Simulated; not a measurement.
# Tl₅Te₃: crystal structure

Tl₅Te₃ in the tetragonal space group I4/mcm; a = 9.036 Å and c = 13.213 Å. This is the relaxed structure, by PBE.

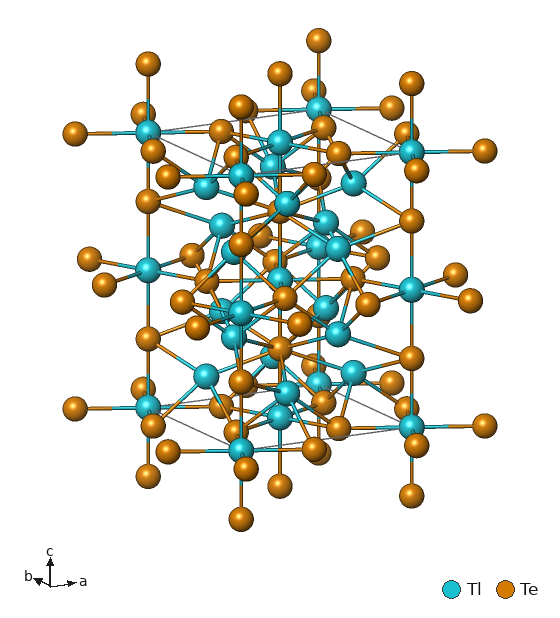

Atoms beyond the cell are drawn where they complete the neighbours of those inside.

Of the 20 Tl atoms in the cell, 16 have five Te neighbours, one at 3.21 Å and four at 3.45–3.67 Å. The other 4 have six Te neighbours, 3.30–3.41 Å away, at the corners of an octahedron. Taken together, the bonds run through the whole crystal in three dimensions.

With 4 formula units in a cell of 1078.7 Å³ the density is 8.65 g/cm³. Whether Tl₅Te₃ takes this structure at room conditions isn't tested here.

Cost of the run (cell relaxation, PBE, Tl5Te3, 16 atoms, k-mesh 6×6×6, cutoff 420 eV): 2.1 min of wall time on 4 threads of Intel Xeon Platinum 8488C (Sapphire Rapids), shared host.
